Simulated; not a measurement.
**Geometry relaxation of Mo₁₃S₂₅ (charge +1) (part 1 of 3)**

System: Mo₁₃S₂₅ (defect cell, 38 atoms in the cell, total charge +1).
Method: DFT PBE, scalar-relativistic, plane waves, PAW, spin-polarised.

The structure derives from a Materials Project entry. It belongs to a series of runs on one base structure; here: S vacancy (site a), charge +1, atoms relaxed at the host's cell, started again with a moment of 3 μB.

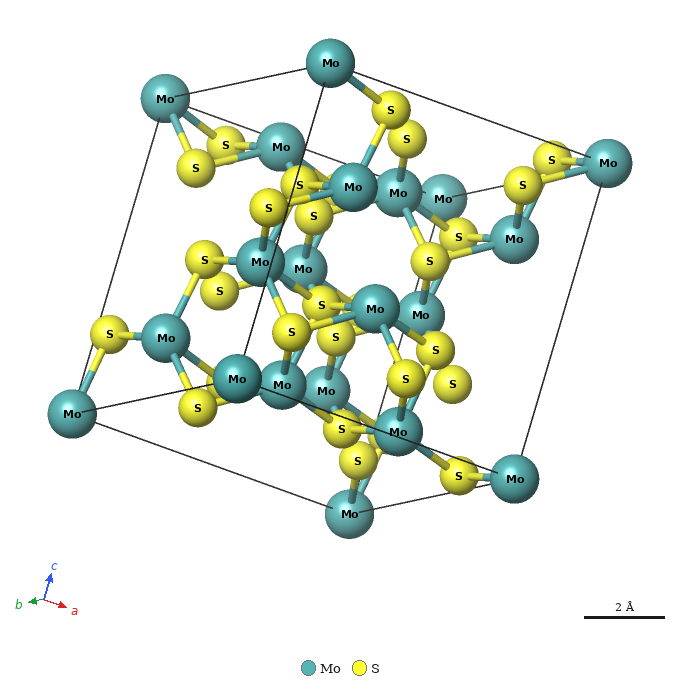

Figure 1. The structure as given in the input (ball-and-stick view of the cell of the calculation, seen at an oblique angle). An atom can appear more than once, as a periodic image.

### The input
```yaml
crystal:
  lattice:
    - [1.5925883332, 6.4363691201, 7.4383206521]
    - [-6.3703533327, -1.8389626057, 7.4383206521]
    - [4.7777649996, -4.5974065144, 7.4383206521]
  atoms:
    - { symbol: Mo, position: [0.0769917686, 0.692376384, 0.2308379225] }
    - { symbol: Mo, position: [1.0006316185, 1.0005593246, 1.0007290593] }
    - { symbol: Mo, position: [0.1553544345, 0.3804206713, 0.4617423811] }
    - { symbol: Mo, position: [0.3078962272, 0.7707390499, 0.9188822098] }
    - { symbol: Mo, position: [0.3851747093, 0.4622675209, 0.1544777723] }
    - { symbol: Mo, position: [0.53497057, 0.8462632377, 0.6124907144], spin: 1.0 }
    - { symbol: Mo, position: [0.765036056, 0.9232808426, 0.3092005884] }
    - { symbol: Mo, position: [0.2308786223, 0.074029176, 0.6888167239], spin: 1.0 }
    - { symbol: Mo, position: [0.4586445606, 0.1503551854, 0.3847247762], spin: 1.0 }
    - { symbol: Mo, position: [0.6164277152, 0.5403744673, 0.8467526127] }
    - { symbol: Mo, position: [0.6929064589, 0.2318123306, 0.0788360058] }
    - { symbol: Mo, position: [0.8468829055, 0.6160162338, 0.5390208631] }
    - { symbol: Mo, position: [0.924989852, 0.3082910743, 0.770273869] }
    - { symbol: S, position: [0.403983188, 0.3961724659, 0.4067697971] }
    - { symbol: S, position: [0.5544520344, 0.7945972521, 0.858589496] }
    - { symbol: S, position: [0.7047433422, 0.1698366498, 0.3330587906] }
    - { symbol: S, position: [0.7807878505, 0.8683082586, 0.5578293418] }
    - { symbol: S, position: [0.9426707134, 0.2492682687, 0.0204243121] }
    - { symbol: S, position: [0.1792126368, 0.3201279576, 0.7082981882] }
    - { symbol: S, position: [0.6338836533, 0.4819627737, 0.0965168672] }
    - { symbol: S, position: [0.8665781583, 0.5580553288, 0.7877298072] }
    - { symbol: S, position: [0.0163378404, 0.9414751899, 0.2513430679] }
    - { symbol: S, position: [0.097496914, 0.6317224558, 0.4799367284] }
    - { symbol: S, position: [0.2529236432, 0.0193678033, 0.9346340043] }
    - { symbol: S, position: [0.3260905745, 0.7128815294, 0.1701839943] }
    - { symbol: S, position: [0.3391686073, 0.9545532227, 0.4930147611] }
    - { symbol: S, position: [0.264762524, 0.2616730172, 0.2607079195] }
    - { symbol: S, position: [0.4190893749, 0.6464605847, 0.722035735] }
    - { symbol: S, position: [0.5681895811, 0.0344739903, 0.1849221232] }
    - { symbol: S, position: [0.6462884019, 0.7222463811, 0.4186086779] }
    - { symbol: S, position: [0.8021921326, 0.1113175641, 0.8803357885] }
    - { symbol: S, position: [0.0310759694, 0.1835741965, 0.5729355288] }
    - { symbol: S, position: [0.4959329487, 0.34187425, 0.9560382864] }
    - { symbol: S, position: [0.7264896347, 0.417576748, 0.6497791025] }
    - { symbol: S, position: [0.8784204962, 0.8028319399, 0.1099380635] }
    - { symbol: S, position: [0.9560919097, 0.4938051116, 0.3412934783] }
    - { symbol: S, position: [0.1068617657, 0.8801471394, 0.8001345557] }
    - { symbol: S, position: [0.1874473245, 0.571476525, 0.0322666501] }
  host:
    lattice:
      - [1.5925883332, 0.9194813029, 7.4383206521]
      - [-1.5925883332, 0.9194813029, 7.4383206521]
      - [0.0, -1.8389626057, 7.4383206521]
    atoms:
      - { symbol: Mo, position: [0.9997777381, 0.9997777381, 0.9997777381] }
      - { symbol: S, position: [0.4031332036, 0.4031332036, 0.4031332036] }
      - { symbol: S, position: [0.2630900582, 0.2630900582, 0.2630900582] }
total_charge: 1
basis:
  ecutwfc: 420
  xc_grid: 2
kpoints:
  mp_grid: { grid: [2, 2, 2], shift: [0.5, 0.5, 0.5] }
hamiltonian:
  xc: pbe
scf:
  occupations: { method: gaussian, width: 0.01 }
output:
  forces: true
  stress: false
  eigenvalues: true
  populations: true
  charged_corrections:
    defect_position: [0.48005628, 0.0954409, 0.63390243]
    epsilon: [[12.8691, 0.0, 0.0], [0.0, 12.8691, 0.0], [0.0, 0.0, 3.2679]]
  write_density: true
  write_potential: true
  elf: true
  volumetric_format: npy
magnetization:
  spin_polarized: true
relax:
  adjacent_minimum: "off"
  f_tol: 0.025
  max_steps: 45
```

Command:
```bash
dft run input.yaml --threads 4 --pin off --max-ram 10240MiB --backend cpu --events-out ev --progress --plain --runs-dir out
```

### What the program printed
```
Engine: dft, x86_64-unknown-linux-gnu
Pseudopotentials: kind: paw
Pseudopotential: Mo, paw, valence charge 14, recommended cutoff 420 eV (normal), Mo.paw
Pseudopotential: S, paw, valence charge 6, recommended cutoff 420 eV (normal), S.paw
Functional definition: PBE
  parameter kappa = 0.804
  parameter beta = 0.06672455060314922
  exchange = pbe_x(kappa = kappa, mu = beta*pi^2/3)
  correlation = pbe_c(beta = beta)
Crystal: 38 atoms, lattice volume = 849.603 Å³
Basis set: ecut = 420 eV, 16615 PW (Γ), exchange–correlation on 144×144×144 points (8 copies of the dense FFT grid, shifted against one another)
Bands: 205, of which v1, the nominal top of the filled ones, is band 166 counted from 1 (165 counted from 0)
Symmetry: 3 space group operations
Space group: R3 (ITA 146), of the structure as read, at distance tolerance 9.5e-5 Å
Magnetic group: BNS 146.10 (UNI 1240), of the structure as read, at distance tolerance 9.5e-5 Å
k-points: 2 of 8 (time reversal used)
Non-local potential: Mo, projectors of the file, l = 0: 3, l = 1: 2, l = 2: 2, l = 3: 1
Non-local potential: S, projectors of the file, l = 0: 2, l = 1: 2, l = 2: 2
PAW form: soft (Blöchl's): semilocal exchange-correlation on the pseudo side does not see the compensation charge
PAW one-centre angular grid: Mo, 590 points (default); XC on 64 Gauss nodes
PAW one-centre angular grid: S, 110 points (default); XC on 64 Gauss nodes
Initial density: superposition of atomic densities (chi_scale 0.1, normalization cell)
Starting moments: Σ|m| = 3 μB on 3 of 38 sites
Initial wavefunctions: pseudopotential atomic-orbital guess
Functional: x = pbe(κ = 0.804, μ = 0.2195149727645171), c = pbe(β = 0.06672455060314922)
SCF iter   1: F=—  HF=-87034.381751 eV  |F-HF|=—  |Δ(HF+E_count)|=         —  Δρ=3.80e-2 (↑3.80e-2 ↓3.54e-2)  dr2=6.52e1  dr2_m=2.06e-1  M=0.526 μB ∫|m|=2.261 μB  β_m=0.30  ethr=3.10e-3  ⟨swp⟩=8.0  Hψ=3569  notcnv=0
Mixer restart at iter 1: flushing history
preconditioner: auto → Resta (q_TF=auto, 2.332 Å⁻¹)  ε∞=6.4  [insulator: Δε(μ)=0.142 eV  Ē_g=8.254 eV  σ=0.010 eV  W_gap=0.68  n_scr=172 (ndim 8)  ℏωp=19.2 eV  f_vac=0.172  D(μ)=41.53/eV (n_scr^D=366)  ε∞_Penn≈6.4]
spin=Collinear: Resta preconditioning applied to the charge; magnetization (m = ρ↑ − ρ↓) channel mixes plain (no charge-response kernel on spin).
SCF iter   2: F=—  HF=-87022.567120 eV  |F-HF|=—  |Δ(HF+E_count)|=    1.18e1  Δρ=1.89e-2 (↑1.89e-2 ↓1.71e-2)  dr2=1.38e1  dr2_m=1.07e-1  M=1.000 μB ∫|m|=2.102 μB  β_m=0.39  ethr=3.10e-3  ⟨swp⟩=3.0  Hψ=1512  notcnv=0  defer=138
SCF iter   3: F=—  HF=-87019.657020 eV  |F-HF|=—  |Δ(HF+E_count)|=    2.91e0  Δρ=9.02e-3 (↑9.02e-3 ↓8.84e-3)  dr2=3.63e0  dr2_m=4.83e-2  M=0.949 μB ∫|m|=1.801 μB  β_m=0.57  ethr=3.10e-3  ⟨swp⟩=2.2  Hψ=1186  notcnv=0  defer=138
SCF iter   4: F=—  HF=-87019.070742 eV  |F-HF|=—  |Δ(HF+E_count)|=   5.86e-1  Δρ=3.30e-3 (↑3.30e-3 ↓3.12e-3)  dr2=4.54e-1  dr2_m=1.81e-2  M=0.559 μB ∫|m|=1.310 μB  β_m=0.68  ethr=1.10e-3  ⟨swp⟩=2.2  Hψ=1216  notcnv=0  defer=138
SCF iter   5: F=—  HF=-87019.066813 eV  |F-HF|=—  |Δ(HF+E_count)|=   3.93e-3  Δρ=1.76e-3 (↑1.76e-3 ↓1.63e-3)  dr2=2.22e-1  dr2_m=4.66e-3  M=0.500 μB ∫|m|=0.960 μB  β_m=0.70  ethr=1.37e-4  ⟨swp⟩=3.5  Hψ=1208  notcnv=0  defer=138
SCF iter   6: F=—  HF=-87019.083503 eV  |F-HF|=—  |Δ(HF+E_count)|=         —  Δρ=1.47e-3 (↑1.46e-3 ↓1.47e-3)  dr2=1.38e-1  dr2_m=5.93e-3  M=0.500 μB ∫|m|=0.759 μB  β_m=0.70  ethr=6.70e-5  ⟨swp⟩=4.5  Hψ=1181  notcnv=0  defer=138
SCF iter   7: F=—  HF=-87019.080891 eV  |F-HF|=—  |Δ(HF+E_count)|=   2.61e-3  Δρ=3.94e-4 (↑3.94e-4 ↓3.55e-4)  dr2=5.69e-3  dr2_m=3.69e-4  M=0.500 μB ∫|m|=0.655 μB  β_m=0.85  ethr=4.17e-5  ⟨swp⟩=4.0  Hψ=1055  notcnv=0  defer=138
SCF iter   8: F=—  HF=-87019.085840 eV  |F-HF|=—  |Δ(HF+E_count)|=   4.95e-3  Δρ=3.70e-4 (↑3.62e-4 ↓3.70e-4)  dr2=1.22e-2  dr2_m=5.90e-5  M=0.500 μB ∫|m|=0.630 μB  β_m=0.85  ethr=1.72e-6  ⟨swp⟩=2.5  Hψ=1239  notcnv=0  defer=138
SCF iter   9: F=—  HF=-87019.085852 eV  |F-HF|=—  |Δ(HF+E_count)|=   1.28e-5  Δρ=1.95e-4 (↑1.84e-4 ↓1.95e-4)  dr2=3.95e-3  dr2_m=1.01e-5  M=0.500 μB ∫|m|=0.621 μB  β_m=0.71  ethr=1.72e-6  ⟨swp⟩=3.8  Hψ=1191  notcnv=0  defer=138
SCF iter  10: F=—  HF=-87019.085866 eV  |F-HF|=—  |Δ(HF+E_count)|=   1.33e-5  Δρ=4.48e-5 (↑4.48e-5 ↓4.00e-5)  dr2=1.52e-4  dr2_m=1.02e-6  M=0.500 μB ∫|m|=0.615 μB  β_m=0.86  ethr=1.19e-6  ⟨swp⟩=2.0  Hψ=957  notcnv=0  defer=138
SCF iter  11: F=—  HF=-87019.085988 eV  |F-HF|=—  |Δ(HF+E_count)|=   1.22e-4  Δρ=3.39e-5 (↑3.39e-5 ↓3.12e-5)  dr2=8.09e-5  dr2_m=1.04e-6  M=0.500 μB ∫|m|=0.614 μB  β_m=0.73  ethr=4.58e-8  ⟨swp⟩=2.0  Hψ=1209  notcnv=0  defer=138
SCF iter  12: F=—  HF=-87019.085995 eV  |F-HF|=—  |Δ(HF+E_count)|=   7.67e-6  Δρ=2.63e-5 (↑2.50e-5 ↓2.63e-5)  dr2=5.56e-5  dr2_m=2.80e-7  M=0.500 μB ∫|m|=0.615 μB  β_m=0.55  ethr=2.45e-8  ⟨swp⟩=2.0  Hψ=1143  notcnv=0  defer=138
SCF iter  13: F=—  HF=-87019.085992 eV  |F-HF|=—  |Δ(HF+E_count)|=   2.79e-6  Δρ=1.45e-5 (↑8.23e-6 ↓1.45e-5)  dr2=1.34e-5  dr2_m=1.74e-7  M=0.500 μB ∫|m|=0.615 μB  β_m=0.51  ethr=4.72e-9  ⟨swp⟩=17.5  Hψ=7698  notcnv=0
SCF iter  14: F=-87019.085993 eV  HF=-87019.085993 eV  |F-HF|=1.03e-7  |Δ(HF+E_count)|=   4.14e-7  Δρ=5.46e-6 (↑3.24e-6 ↓5.46e-6)  dr2=1.75e-6  dr2_m=4.07e-8  M=0.500 μB ∫|m|=0.615 μB  ethr=4.06e-9  ⟨swp⟩=10.8  Hψ=5914  notcnv=0
SCF 1 converged in 14 iterations: F = -87019.085993 eV  dr2 = 1.75e-6
  greatest PAW one-centre occupation: 0.998 electrons in one spin orbital (limit 2), on the Mo atom at site 8 (counted from 0), in its partial waves of l = 0
relax step   1: F+E_penalty+E_count = -87019.08599274 eV  Δ(F+E_penalty+E_count) = +0.000e0 eV  max|allowed force component| = 4.647e-3 eV/Å  Δτ_max = 0.0000 Å  (14 SCF iters, dr2 threshold 1.56e-5 eV, accepted)
Initial density: handed on by an earlier stage of this run
Starting moments: Σ|m| = 3 μB on 3 of 38 sites; this step starts from the density that it was given
Initial wavefunctions: those handed on with the density
iter 1 solved again at ethr=2.92e-10 eV; its pass at ethr=3.10e-3 eV (dr2=9.68e-7 eV) is discarded
SCF iter   1: F=—  HF=-87019.085993 eV  |F-HF|=—  |Δ(HF+E_count)|=         —  Δρ=4.02e-6 (↑4.02e-6 ↓3.90e-6)  dr2=9.69e-7  dr2_m=4.42e-8  M=0.500 μB ∫|m|=0.615 μB  β_m=0.65  ethr=2.92e-10  ⟨swp⟩=1.0  Hψ=1920  notcnv=0
preconditioner: auto → Resta (q_TF=auto, 2.332 Å⁻¹)  ε∞=7.5  [insulator: Δε(μ)=0.108 eV  Ē_g=7.526 eV  σ=0.010 eV  W_gap=0.67  n_scr=172 (ndim 8)  ℏωp=19.2 eV  f_vac=0.199  D(μ)=38.57/eV (n_scr^D=342)  ε∞_Penn≈7.5]
spin=Collinear: Resta preconditioning applied to the charge; magnetization (m = ρ↑ − ρ↓) channel mixes plain (no charge-response kernel on spin).
SCF iter   2: F=—  HF=-87019.085993 eV  |F-HF|=—  |Δ(HF+E_count)|=   5.69e-7  Δρ=2.81e-6 (↑2.53e-6 ↓2.81e-6)  dr2=6.13e-7  dr2_m=1.69e-8  M=0.500 μB ∫|m|=0.615 μB  β_m=0.65  ethr=2.92e-10  ⟨swp⟩=2.0  Hψ=1038  notcnv=0
SCF iter   3: F=—  HF=-87019.085994 eV  |F-HF|=—  |Δ(HF+E_count)|=   2.81e-7  Δρ=2.41e-6 (↑2.05e-6 ↓2.41e-6)  dr2=5.05e-7  dr2_m=5.81e-9  M=0.500 μB ∫|m|=0.615 μB  β_m=0.82  ethr=1.85e-10  ⟨swp⟩=2.0  Hψ=1034  notcnv=0
SCF iter   4: F=—  HF=-87019.085994 eV  |F-HF|=—  |Δ(HF+E_count)|=   1.68e-7  Δρ=1.09e-6 (↑1.09e-6 ↓1.02e-6)  dr2=1.03e-7  dr2_m=3.84e-10  M=0.500 μB ∫|m|=0.615 μB  β_m=0.87  ethr=1.53e-10  ⟨swp⟩=2.0  Hψ=1174  notcnv=0
SCF iter   5: F=—  HF=-87019.085994 eV  |F-HF|=—  |Δ(HF+E_count)|=   1.10e-8  Δρ=8.23e-7 (↑5.49e-7 ↓8.23e-7)  dr2=4.15e-8  dr2_m=5.02e-10  M=0.500 μB ∫|m|=0.615 μB  β_m=0.83  ethr=3.12e-11  ⟨swp⟩=2.0  Hψ=1096  notcnv=0
SCF iter   6: F=—  HF=-87019.085994 eV  |F-HF|=—  |Δ(HF+E_count)|=   2.16e-8  Δρ=1.21e-6 (↑8.81e-7 ↓1.21e-6)  dr2=1.44e-7  dr2_m=4.38e-10  M=0.500 μB ∫|m|=0.615 μB  β_m=0.86  ethr=1.25e-11  ⟨swp⟩=2.0  Hψ=1065  notcnv=0
SCF iter   7: F=-87019.085994 eV  HF=-87019.085994 eV  |F-HF|=4.01e-8  |Δ(HF+E_count)|=   7.35e-9  Δρ=6.72e-7 (↑5.23e-7 ↓6.72e-7)  dr2=4.36e-8  dr2_m=9.50e-11  M=0.500 μB ∫|m|=0.615 μB  ethr=1.25e-11  ⟨swp⟩=7.0  Hψ=4909  notcnv=0
SCF 2 converged in 7 iterations: F = -87019.085994 eV  dr2 = 4.36e-8
relax step   2: F+E_penalty+E_count = -87019.08599368 eV  Δ(F+E_penalty+E_count) = -9.380e-7 eV  max|allowed force component| = 4.592e-3 eV/Å  Δτ_max = 0.0000 Å  (7 SCF iters, accepted)
```

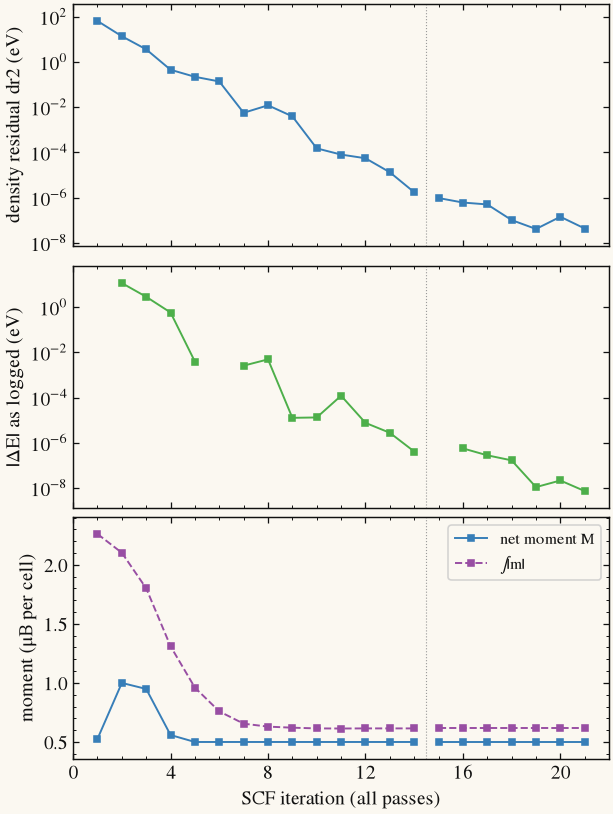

Figure 2. Convergence of the self-consistent field: density residual dr2, size of the energy change and magnetic moment against the SCF iteration. The dotted lines part the SCF passes of the relaxation: geometry steps, rejected trials and re-solves on a re-selected basis. The passes take 14 and 7 iterations. The net moment starts and ends at 0.5 μB per cell.

```
SCF converged after 7 iterations
Magnetization: 0.5000 μB (165.7500 up, 165.2500 down)
Absolute magnetization: 0.6161 μB (∫|ρ↑−ρ↓|, with the PAW one-centre terms)
Spin contamination: 0.0206 ħ² per cell (⟨S²⟩ above its minimum at these occupations)
Per-site moments (μB) at R_I (Å): [(-0.000800920356530661, 0.994985034453658), (0.012277848659775058, 0.9936908050619888), (-0.0071741249510786295, 0.9895211294390307), (-0.007174124951078479, 0.989521129439031), (0.01227784865977508, 0.993690805061989), (0.0433269514997741, 0.9823722525244388), (-0.007174124951078518, 0.9895211294390321), (0.04332695149977413, 0.9823722525244388), (0.04332695149977404, 0.9823722525244382), (0.014124416517417514, 0.9942847704752711), (0.014124416517417512, 0.9942847704752716), (0.012277848659775083, 0.9936908050619874), (0.014124416517417466, 0.9942847704752713), (0.004300027583900733, 0.9873880900875786), (0.004182008520553441, 0.9866354683325373), (0.004182008520553497, 0.9866354683325373), (0.004300027583900745, 0.98738809008758), (0.0030154663273071437, 0.9936908050619888), (0.004182008520553428, 0.9866354683325372), (0.003015466327307271, 0.993690805061989), (0.0030154663273071784, 0.9936908050619874), (0.003643572132060104, 0.9949850344536586), (0.003643572132060145, 0.994985034453658), (0.004300027583900732, 0.9873880900875791), (0.0036435721320600715, 0.9949850344536586), (0.006888171980575157, 0.9823722525244382), (0.0007848132156148275, 0.9877111398112615), (0.0005981211900645244, 0.9871161364998908), (0.0005981211900645153, 0.9871161364998904), (0.0007848132156148784, 0.987711139811262), (0.0006931610581525134, 0.9938902570410948), (0.0005981211900645258, 0.9871161364998906), (0.000693161058152566, 0.9938902570410962), (0.0006931610581525501, 0.9938902570410962), (0.0012537883687237814, 0.995616574470646), (0.0012537883687237402, 0.9956165744706447), (0.0007848132156149346, 0.9877111398112622), (0.0012537883687238126, 0.995616574470646)]
Free energy (F): -87019.085994 eV
Harris-Foulkes:  -87019.085994 eV  (|F-HF|=4.01e-8)
Internal energy: -87019.084065 eV  (E = F + TS)
E sigma→0 (E₀):  -87019.085030 eV
Entropy (-TS):   -0.001928 eV (-0.051 meV/atom)
Fermi energy:    7.082945 eV
--- Per-component energies (eV) ---
  E_band       = -3111.146022
  E_kinetic    = 8382.830246
  E_local      = -38266.204559  (includes V_loc(G=0)·N_el)
  E_nonlocal   = 2557.731916
  E_hartree    = 15675.402667
  E_xc         = -4803.064815
  E_vxc        = -5150.136654  (∫ρ·V_xc dr)
  E_paw        = -56617.561209  (= ΣΔE_a)
  E_vpaw       = -1986.158058  (= ΣTr[D̂ρ^β])
  E_aug_tail   = 0.000555  (compensation charges beyond the density's cutoff)
  E_ewald      = -13948.218868
  E_smearing   = -0.001928  (= −TS)
  E_closure    = -0.000000  (closes the sum)
  E_deformation_potential = 13.699221  (in the stress; not in F)
  Σ components = -87019.085994   (vs F -87019.085994, Δ=0.00e0)
```

Cost: the PBE relaxation behind this (38 atoms in its input) took 54 s of wall time on 4 threads of Intel Xeon 6975P-C (Granite Rapids), with a peak memory of 3.4 GiB. The machine was shared with other jobs. The program was a development build.
